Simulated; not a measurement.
# Rb on the Mg site in MgF₂: how the atoms around it move

Rb on the Mg site in MgF₂, a crystal with space group P4₂/mnm: charge state +1, in a supercell of 72 atoms. The atoms were relaxed with PBEsol.

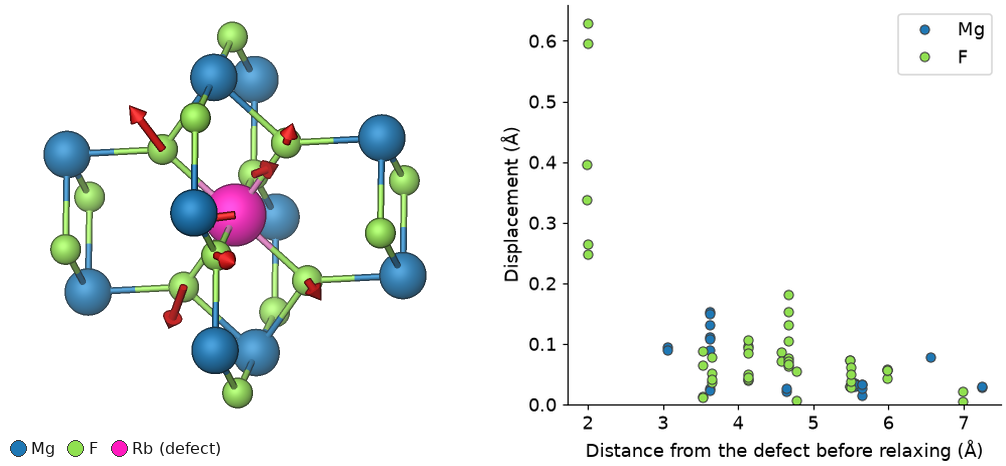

Left: the surroundings of the defect before relaxing, with arrows 2 times as long as the displacements. Right: how far each other atom moves.

The nearest neighbours of the Rb atom are six F. Their distance from it grows from 2.00 to 2.42 Å on average. They don't all do so alike: afterwards they lie between 2.35 and 2.53 Å away. Rb itself leaves the site's centre by 0.41 Å. The largest displacement of another atom is 0.63 Å; beyond 4.6 Å, half the shortest distance between a defect and its periodic image, no atom moves by more than 0.19 Å.

Cost of the run (relaxation of atoms, PBEsol, RbMg23F48, 72 atoms, charge +1, k-mesh 1×1×1, cutoff 420 eV): 4.2 min of wall time on 4 threads of Arm Neoverse V1, shared host.
